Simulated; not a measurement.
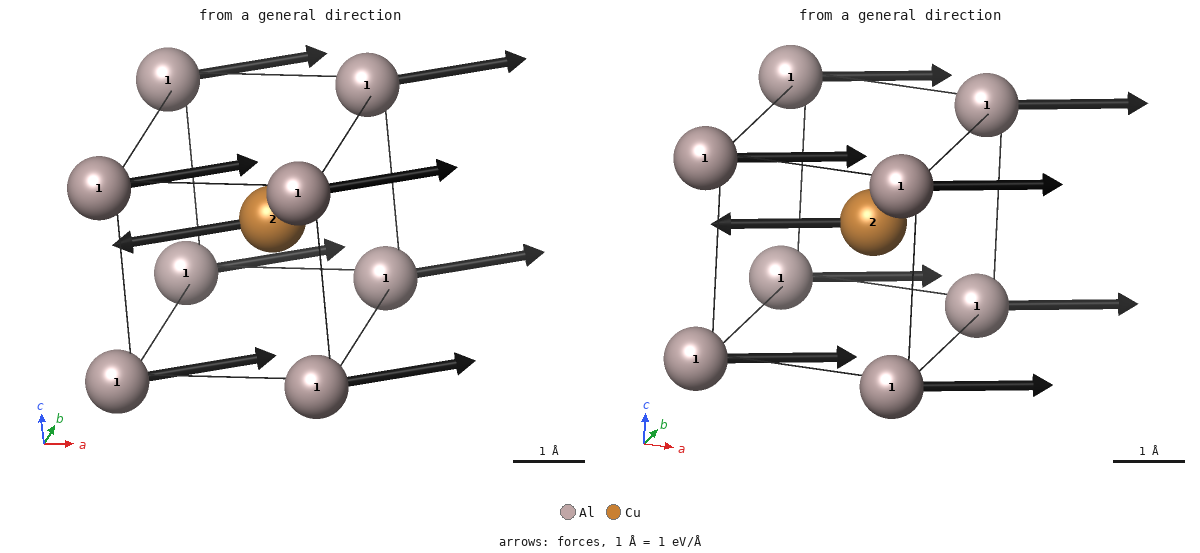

Shown here is a spheres-only view of the crystal, taken from two general directions. The lines enclose the simulation cell; boundary atoms appear with their images. The arrows are the computed forces on the atoms.

System: AlCu. Method used: DFT r2SCAN, scalar-relativistic, plane waves, PAW. It ran with plane waves up to 500 eV, k-point mesh 12×12×12, Gaussian smearing of 0.15 eV, no spin polarisation.

### Are the atoms in equilibrium?

No. The atoms still feel forces of up to about 1.9 eV/Å, far above a usual threshold of 0.01 to 0.03 eV/Å.

### Where does the largest force act?

Al1 and Cu2, about 1.9 eV/Å.

The model was built from a structure listed in the Materials Project. The cell was then strained or its atoms displaced on purpose. It went into a calculation with the program.

Time and hardware: the r2SCAN single point behind this (2 atoms in its input) needed 3.6 min on one thread of AMD EPYC (Zen 3), with a peak memory of 0.82 GiB. The host was shared with other jobs. The program was a development build.
